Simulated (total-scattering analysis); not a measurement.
# Amorphous Si: g(r) and the number of neighbours

The sample is amorphous Si at 300 K, 500 atoms in a periodic box. The method: classical molecular dynamics, modified Tersoff potential (Kumagai, Izumi, Hara and Sakai, Comput. Mater. Sci. 39, 457 (2007)). The density is 2.45 g/cm³. All curves are averages over 8.0 ps. How it was made: 500 atoms placed at random at 2.4 g/cm³, melted at 2600 K for 8 ps, cooled at 100 K/ps. So fast a quench leaves no time for crystals. In real amorphous material nearly every atom has four neighbours; what goes beyond that here comes from the fast quench and the potential.

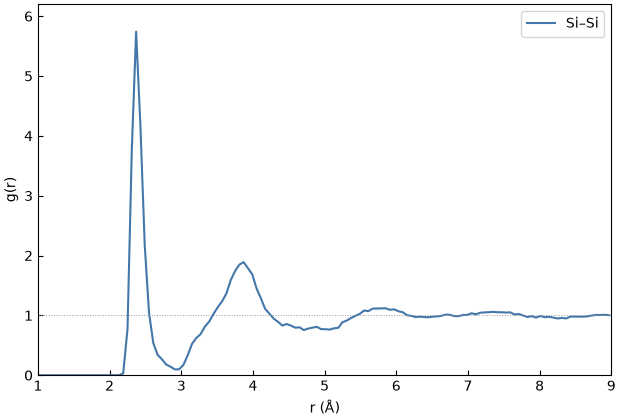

The Si–Si curve has its first peak at 2.37 Å and its first minimum at 2.94 Å. Counting up to there gives 4.45 Si atoms around each Si. Far out g(r) tends to 1, the average density: there is no long-range order.

The run (LAMMPS, dynamics of 45102 steps in all, Si, 500 atoms) took 2.2 min on 1 thread of Arm Neoverse V1, shared host.
